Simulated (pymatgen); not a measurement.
# Replacing S by Se in VS₂: what the powder lines tell

VS₂ (space group R3̄m, No. 166), a = 3.269 Å and c = 18.424 Å (computed by DFT). Kinematic patterns for Cu Kα radiation (1.5418 Å), with 10 %, 40 % and 50 % of the S atoms replaced at random by Se. Each pattern is scaled to its strongest line.

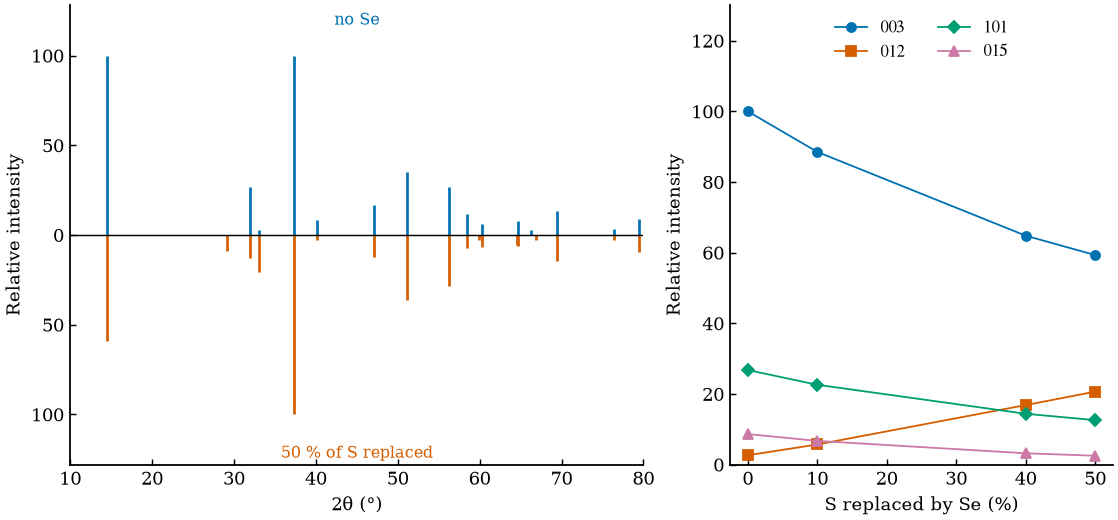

(003) at 14.42° changes most, from 100 % of the strongest line to 59 %. Se has 34 electrons, S 16, so the site scatters X-rays more strongly, and lines in which it adds to or cancels the other atoms grow or fade. The cell was kept fixed, so the lines stay where they are; in a real solid solution the lattice constants would change too and shift them. The structure is taken as given: this run doesn't tell whether it is the form that the compound takes at room conditions.

What the underlying runs cost (pymatgen, X-ray powder pattern, VS2): 4 runs, 1.2 to 1.4 s each, on 1 thread of Intel Xeon 6975P-C (Granite Rapids), shared host.
